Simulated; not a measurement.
# The substitutional impurity Fe_C in C (Fd-3m) at charge 0

Aim: the structure, spin and electronic states of Fe_C in C (Fd-3m) with charge 0. The model is a cell of 128 host atoms with 1 C taken out and 1 Fe put in.

Program: an electronic-structure code. Level of theory: plane-wave PAW DFT, PBEsol; relaxation and single points of a defect supercell. Results are calculated unless marked as measured.

**1. The starting structure**

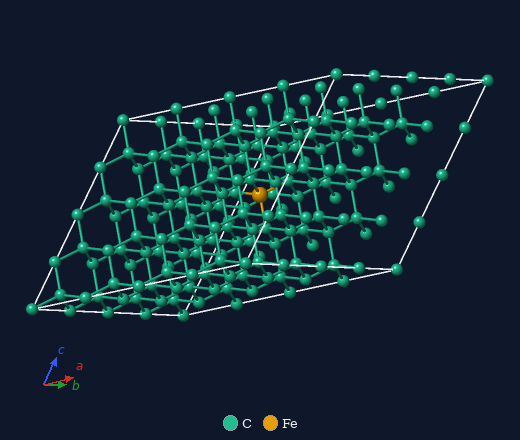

The cell as given, from a free direction (carbon teal, iron orange). Bonds to atoms that aren't drawn are left out. Some periodic images of atoms are drawn too.

The cell holds 128 atoms: 127 C and 1 Fe. Its edges and angles: a = 10.052 Å, b = 10.052 Å, c = 10.052 Å, α = 60.0°, β = 60.0°, γ = 60.0°. It derives from C (space group Fd-3m). Nearest the centre at fractional (0.500, 0.500, 0.500): Fe85 at 0.00 Å, C86 at 1.54 Å, C54 at 1.54 Å, C78 at 1.54 Å, C84 at 1.54 Å, C53 at 2.51 Å, C55 at 2.51 Å, C83 at 2.51 Å.

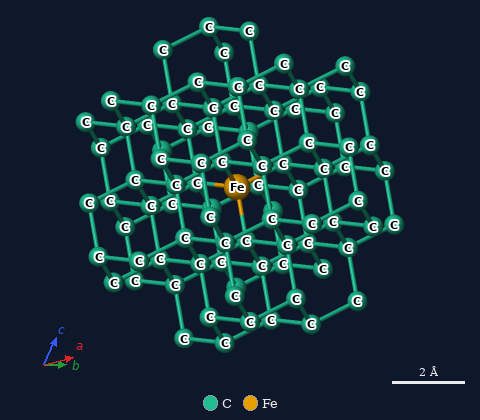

The atoms within 5 Å of the centre.

Known beforehand: the electronic dielectric constant, 5.87, and the static one, 5.87, from a response run on this crystal (DFPT, PBEsol) at that run's own cell.

The cell's shortest repeat is 10.1 Å.

**2. Relaxing the atoms, PBEsol**

Random displacements of about 0.05 Å break the site symmetry at the start, so that the relaxation can reach a distorted minimum if there is one. Forces are taken at one point at (¼, ¼, ¼).

Contents of q0.relax/input.yaml:

```yaml
crystal:
  lattice:
    - [0.0, 1.77688093, 1.77688093]
    - [1.77688093, 0.0, 1.77688093]
    - [1.77688093, 1.77688093, 0.0]
  atoms:
    - { symbol: C, position: [0.0, 0.0, 0.0] }
    - { symbol: C, position: [0.25, 0.25, 0.25] }
  supercell: [4, 4, 4]
  defects: [{ substitution: { at: 84, symbol: Fe } }]
basis:
  ecutwfc: 420
  xc_grid: 2
hamiltonian:
  xc: pbesol
  pseudopotentials: { kind: paw, paw: { folder: soft_1 }, xc_functional: pbe }
kpoints:
  mp_grid: { grid: [1, 1, 1], shift: [0.25, 0.25, 0.25] }
scf:
  occupations: { method: fixed }
  max_iter: 80
output:
  forces: true
  charged_corrections: { epsilon: 5.87, static_epsilon: 5.87 }
relax:
  f_tol: 0.02
  max_steps: 80
  random_displacement: { amplitude: 0.05, seed: 3872 }
checkpoint:
  write: "../q0.relax.run"
  compress: false
  write_wavefunctions: true
  write_every: 100000
```

On the command line:

```bash
$ dft run input.yaml --threads 4 --pin off --max-ram 7536MiB --backend cpu --events-out ev --progress --plain --runs-dir out
```

Numbers of over 12 decimals in the logs are rounded to 6 here.

What it wrote:

```text
[... repeated set-up lines and file paths are left out, and long positions are rounded to six places ...]
Engine: dft, x86_64-unknown-linux-gnu
Pseudopotentials: kind: paw
Pseudopotential: C, paw, valence charge 4, recommended cutoff 420 eV (normal), soft_1/C.paw
Pseudopotential: Fe, paw, valence charge 16, recommended cutoff 420 eV (normal), soft_1/Fe.paw
Functional definition: PBEsol
  exchange = pbesol_x
  correlation = pbesol_c
Crystal: 128 atoms, lattice volume = 718.100 Å³
Basis set: ecut = 420 eV, 14163 PW (Γ), exchange–correlation on 144×144×144 points (8 copies of the dense FFT grid, shifted against one another)
Bands: 390, of which v1, the nominal top of the filled ones, is band 262 counted from 1 (261 counted from 0)
Symmetry: 1 space group operations
k-points: 1
Non-local potential: C, projectors of the file, l = 0: 2, l = 1: 2, l = 2: 1
Non-local potential: Fe, projectors of the file, l = 0: 3, l = 1: 2, l = 2: 3, l = 3: 1
PAW form: soft (Blöchl's): semilocal exchange-correlation on the pseudo side does not see the compensation charge
PAW frozen core: C, regenerated for the run's functional, and the local potential with it (the file was generated under x = pbe(κ = 0.804, μ = 0.219515), c = pbe(β = 0.066725))
PAW frozen core: Fe, regenerated for the run's functional, and the local potential with it (the file was generated under x = pbe(κ = 0.804, μ = 0.219515), c = pbe(β = 0.066725))
PAW one-centre angular grid: C, 110 points (default); XC on 64 Gauss nodes
PAW one-centre angular grid: Fe, 590 points (default); XC on 64 Gauss nodes
Initial density: superposition of atomic densities (chi_scale 0.1, normalization cell, long waves kept (reshape's long-wave potential 0.36 eV rms))
Initial wavefunctions: pseudopotential atomic-orbital guess
Functional: x = pbesol(κ = 0.804, μ = 0.123457), c = pbesol(β = 0.046)
SCF iter   1: F=—  HF=-35809.017384 eV  |F-HF|=—  |Δ(HF+E_count)|=         —  Δρ=1.75e-1  dr2=2.67e2  ethr=3.10e-3  ⟨swp⟩=5.0  Hψ=1313  notcnv=0  defer=125
preconditioner: auto → Resta (q_TF=auto, 2.589 Å⁻¹)  ε∞=4.4  [insulator: Δε(μ)=0.148 eV  Ē_g=17.089 eV  n_scr=180 (ndim 8)  ℏωp=31.5 eV  f_vac=0.000  ε∞_Penn≈4.4]
SCF iter   2: F=—  HF=-35788.550560 eV  |F-HF|=—  |Δ(HF+E_count)|=    2.05e1  Δρ=1.72e-1  dr2=1.94e2  ethr=3.10e-3  ⟨swp⟩=4.0  Hψ=945  notcnv=0  defer=122
SCF iter   3: F=—  HF=-35763.729249 eV  |F-HF|=—  |Δ(HF+E_count)|=    2.48e1  Δρ=7.91e-2  dr2=3.97e1  ethr=3.10e-3  ⟨swp⟩=4.0  Hψ=934  notcnv=0  defer=123
SCF iter   4: F=—  HF=-35754.786171 eV  |F-HF|=—  |Δ(HF+E_count)|=    8.94e0  Δρ=2.57e-2  dr2=5.70e0  ethr=3.10e-3  ⟨swp⟩=3.0  Hψ=664  notcnv=0  defer=126
SCF iter   5: F=—  HF=-35753.493654 eV  |F-HF|=—  |Δ(HF+E_count)|=    1.29e0  Δρ=7.72e-3  dr2=7.77e-1  ethr=1.09e-3  ⟨swp⟩=4.0  Hψ=659  notcnv=0  defer=126
SCF iter   6: F=—  HF=-35753.433420 eV  |F-HF|=—  |Δ(HF+E_count)|=   6.02e-2  Δρ=3.40e-3  dr2=4.56e-2  ethr=1.48e-4  ⟨swp⟩=4.0  Hψ=383  notcnv=0  defer=126
SCF iter   7: F=—  HF=-35753.434425 eV  |F-HF|=—  |Δ(HF+E_count)|=   1.01e-3  Δρ=4.75e-4  dr2=2.90e-3  ethr=8.71e-6  ⟨swp⟩=3.0  Hψ=666  notcnv=0  defer=126
SCF iter   8: F=—  HF=-35753.433304 eV  |F-HF|=—  |Δ(HF+E_count)|=   1.12e-3  Δρ=1.66e-4  dr2=5.25e-4  ethr=5.53e-7  ⟨swp⟩=2.0  Hψ=386  notcnv=0  defer=126
SCF iter   9: F=—  HF=-35753.433209 eV  |F-HF|=—  |Δ(HF+E_count)|=   9.49e-5  Δρ=6.09e-5  dr2=5.77e-5  ethr=1.00e-7  ⟨swp⟩=2.0  Hψ=376  notcnv=0  defer=126
SCF iter  10: F=-35753.433194 eV  HF=-35753.433196 eV  |F-HF|=1.76e-6  |Δ(HF+E_count)|=   1.33e-5  Δρ=1.90e-5  dr2=1.93e-6  ethr=1.91e-9  ⟨swp⟩=5.0  Hψ=1093  notcnv=0
SCF 1 converged in 10 iterations: F = -35753.433194 eV  dr2 = 1.93e-6
  greatest PAW one-centre occupation: 1.004 electrons in one spin orbital (limit 2), on the Fe atom at site 84 (counted from 0), in its partial waves of l = 1
relax step   1: F+E_penalty+E_count = -35753.43319448 eV  Δ(F+E_penalty+E_count) = +0.000e0 eV  max|allowed force component| = 9.444e0 eV/Å  Δτ_max = 0.0000 Å  (10 SCF iters, dr2 threshold 1.00e-5 eV, accepted)
[... the SCF cycles and remarks between the steps are left out from here to the last step ...]
relax step   2: F+E_penalty+E_count = -35763.20963696 eV  Δ(F+E_penalty+E_count) = -9.776e0 eV  max|allowed force component| = 4.967e0 eV/Å  Δτ_max = 0.1000 Å  (7 SCF iters, dr2 threshold 1.00e-4 eV, accepted)
relax step   3: F+E_penalty+E_count = -35766.04210809 eV  Δ(F+E_penalty+E_count) = -2.832e0 eV  max|allowed force component| = 2.714e-1 eV/Å  Δτ_max = 0.1513 Å  (7 SCF iters, dr2 threshold 1.00e-4 eV, accepted)
relax step   4: F+E_penalty+E_count = -35766.05646736 eV  Δ(F+E_penalty+E_count) = -1.436e-2 eV  max|allowed force component| = 4.517e-2 eV/Å  Δτ_max = 0.0109 Å  (6 SCF iters, dr2 threshold 4.60e-6 eV, accepted)
relax step   5: F+E_penalty+E_count = -35766.05605445 eV  Δ(F+E_penalty+E_count) = +4.129e-4 eV  max|allowed force component| = 1.036e-1 eV/Å  Δτ_max = 0.0075 Å  (6 SCF iters, rejected (line search))
SCF iter   1: F=—  HF=-35766.057901 eV  |F-HF|=—  |Δ(HF+E_count)|=         —  Δρ=4.89e-4  dr2=7.45e-4  ethr=1.21e-6  ⟨swp⟩=5.0  Hψ=743  notcnv=0  defer=126
SCF iter   2: F=—  HF=-35766.057730 eV  |F-HF|=—  |Δ(HF+E_count)|=   1.71e-4  Δρ=2.27e-4  dr2=1.14e-4  ethr=1.42e-7  ⟨swp⟩=2.0  Hψ=660  notcnv=0  defer=120
SCF iter   3: F=—  HF=-35766.057753 eV  |F-HF|=—  |Δ(HF+E_count)|=   2.30e-5  Δρ=6.90e-5  dr2=2.07e-5  ethr=2.18e-8  ⟨swp⟩=2.0  Hψ=533  notcnv=0  defer=120
SCF iter   4: F=—  HF=-35766.057039 eV  |F-HF|=—  |Δ(HF+E_count)|=   7.15e-4  Δρ=1.23e-4  dr2=1.02e-4  ethr=3.95e-9  ⟨swp⟩=3.0  Hψ=552  notcnv=0  defer=119
SCF iter   5: F=—  HF=-35766.057028 eV  |F-HF|=—  |Δ(HF+E_count)|=   1.08e-5  Δρ=6.91e-6  dr2=2.24e-7  ethr=3.95e-9  ⟨swp⟩=3.0  Hψ=550  notcnv=0  defer=119
SCF iter   6: F=-35766.057028 eV  HF=-35766.057028 eV  |F-HF|=6.69e-10  |Δ(HF+E_count)|=    0.00e0  Δρ=1.38e-6  dr2=8.28e-9  ethr=1.91e-11  ⟨swp⟩=5.0  Hψ=974  notcnv=0
SCF 6 converged in 6 iterations: F = -35766.057028 eV  dr2 = 8.28e-9
relax step   6: F+E_penalty+E_count = -35766.05702774 eV  Δ(F+E_penalty+E_count) = -5.604e-4 eV  max|allowed force component| = 9.021e-3 eV/Å  Δτ_max = 0.0022 Å  (6 SCF iters, accepted)
NSCF: frozen V_eff on 1 k-points
the band table was solved once a step of the walk had ended and its energy, with any forces and stress, was formed, with the checks that follow a solve (1813 applications of the Hamiltonian). They found nothing against the state; [...]
SCF converged after 6 iterations
Free energy (F): -35766.057028 eV
Harris-Foulkes:  -35766.057028 eV  (|F-HF|=6.69e-10)
Internal energy: -35766.057028 eV  (E = F + TS)
E sigma→0 (E₀):  -35766.057028 eV
Fermi energy:    14.322854 eV
--- Per-component energies (eV) ---
  E_band       = 2087.394864
  E_kinetic    = 11815.957351
  E_local      = -10288.076015  (includes V_loc(G=0)·N_el)
  E_nonlocal   = 3221.006184
  E_hartree    = 3149.018284
  E_xc         = -6147.855752
  E_vxc        = -7623.006113  (∫ρ·V_xc dr)
  E_paw        = -13564.778048  (= ΣΔE_a)
  E_vpaw       = -1336.525974  (= ΣTr[D̂ρ^β])
  E_aug_tail   = 0.001522  (compensation charges beyond the density's cutoff)
  E_ewald      = -23954.189517
  E_core_change = 2.858964  (= ΣΔE_core)
  E_smearing   = -0.000000  (= −TS)
  E_closure    = 0.000000  (closes the sum)
  Σ components = -35766.057028   (vs F -35766.057028, Δ=0.00e0)
--- Forces (eV/Å), atoms counted from 1 ---
  atom   1  C      0.00039514    -0.00108498    -0.00041687
  atom   2  C      0.00052740     0.00043152     0.00012253
  [... 50 atoms left out ...]
  atom  53  C      0.00170163    -0.00174090    -0.00169904
  atom  54  C     -0.00352075    -0.00149436    -0.00368999
  atom  55  C      0.00228771     0.00169092     0.00174686
  [... 5 atoms left out ...]
  atom  61  C      0.00092395    -0.00152154     0.00213797
  [... 16 atoms left out ...]
  atom  78  C      0.00023852     0.00902059     0.00174838
  atom  79  C     -0.00408875     0.00087800    -0.00116339
  [... 4 atoms left out ...]
  atom  84  C     -0.00504886    -0.00110892     0.00255639
  atom  85  Fe    -0.00366835     0.00818566     0.00255956
  atom  86  C      0.00836738    -0.00706496     0.00091088
  atom  87  C      0.00000772     0.00136340    -0.00039512
  [... 41 atoms left out ...]
  max |Σ_I F_I| component: 6.24e-6 eV/Å
--- Band table (eV) ---
  k-point 0: bands = ["-71.2082", "-37.5894", "-37.5883", "-37.5846", [... 382 left out ...] "24.5226", "24.5227", "24.6878", "24.6879"]
--- Relaxed structure (6 steps of the walk, 5 accepted, 0 SCFs on fresh bases) ---
  F+E_penalty+E_count = -35766.05702774 eV   max|allowed force component| = 9.021e-3 eV/Å
  atoms:
    - { symbol: C, position: [0.000218, 3.542481882157984e-6, -0.000548] }
    - { symbol: C, position: [0.062758, 0.062548, 0.061994] }
    [... 50 atoms left out ...]
    - { symbol: C, position: [0.246452, 0.500420, 0.499869] }
    - { symbol: C, position: [0.289584, 0.570317, 0.569754] }
    - { symbol: C, position: [0.246903, 0.500276, 0.752288] }
    [... 5 atoms left out ...]
    - { symbol: C, position: [0.246900, 0.752843, 0.499724] }
    [... 16 atoms left out ...]
    - { symbol: C, position: [0.570470, 0.289438, 0.569716] }
    - { symbol: C, position: [0.500470, 0.246726, 0.752279] }
    [... 4 atoms left out ...]
    - { symbol: C, position: [0.570485, 0.570301, 0.288866] }
    - { symbol: Fe, position: [0.499834, 0.499713, 0.499126] }
    - { symbol: C, position: [0.570236, 0.569960, 0.569441] }
    - { symbol: C, position: [0.500768, 0.500553, 0.752088] }
    [... 41 atoms left out ...]
```

Elapsed: 2 min, on 4 threads of Intel Xeon Platinum 8259CL at 2.50GHz (Skylake/Cascade Lake), shared host; peak memory 2 GiB.

The steps of the relaxation:

```tsv
step	energy less that of the first step (eV)	largest force component (eV/Å)
1	0.0000	9.4440
2	-9.7764	4.9673
3	-12.6089	0.2714
4	-12.6233	0.0452
5	-12.6229	0.1036
6	-12.6238	0.0090
```

Relaxation step 5 was tried and not accepted.

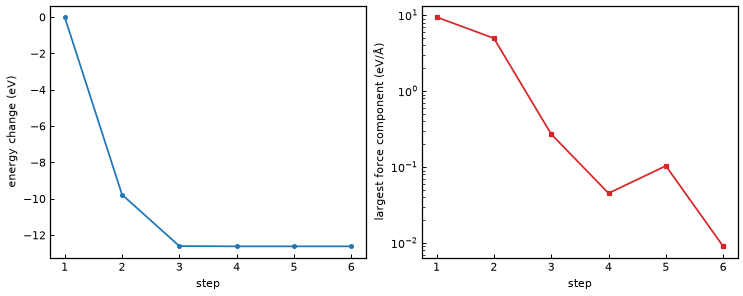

Energy and largest force along the relaxation.

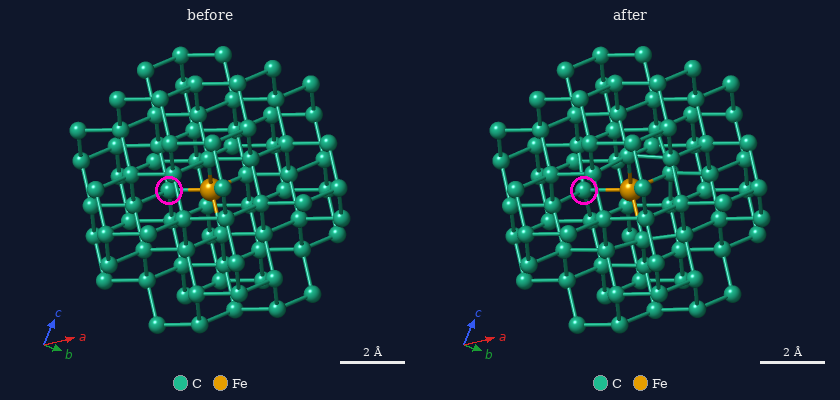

Before and after: the atoms that start within 5 Å of the centre. C54, which moves most, is ringed if it is among them.

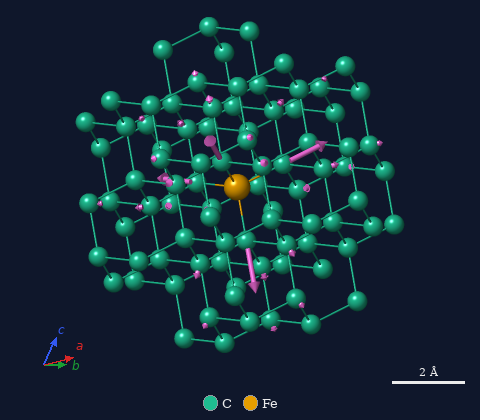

Displacements in the relaxation from the typed sites near the centre, exaggerated, the mean shift taken out; the longest in the cell stands for 0.19 Å.

The atoms that moved most (Å, from the sites as typed, ahead of the random displacement, the mean shift of all atoms taken out):

```tsv
atom	dx	dy	dz	length
C54	0.111	-0.109	-0.109	0.190
C84	-0.109	-0.109	0.110	0.190
C78	-0.109	0.110	-0.109	0.190
C86	0.106	0.106	0.106	0.184
C77	-0.024	0.006	-0.024	0.035
C83	-0.024	-0.024	0.006	0.035
C53	0.006	-0.024	-0.024	0.035
C117	0.007	0.022	0.022	0.033
```

The largest force component ends at 0.0090 eV/Å, within the tolerance of 0.02 eV/Å. The energy fell by 12.62 eV, counted from the randomly displaced start.

Neighbours of Fe85 at the end:

```tsv
atom	distance (Å)
C54	1.726
C84	1.726
C78	1.726
C86	1.731
C53	2.540
C83	2.540
C77	2.540
C61	2.543
C55	2.544
C91	2.544
C79	2.544
C115	2.544
C109	2.544
C93	2.551
C87	2.552
C117	2.552
```

(Continued in part 2 of 2.)

[Logs are printed without paths, hosts, clocks, repeated set-up lines and the standing remarks that a program may print on its own settings, such as how far it seeks lower states.]

[Hosts, paths, dates, database ids (printed as entryN), source tags and the programs' standing remarks are cut or masked in the printed files.]

[A defect's name tells the site on which it was built; relaxed atoms can leave that site.]

[For some hosts the program warned that the k-mesh of the response run may be too coarse for force constants and the static dielectric constant; such warnings are not shown here.]
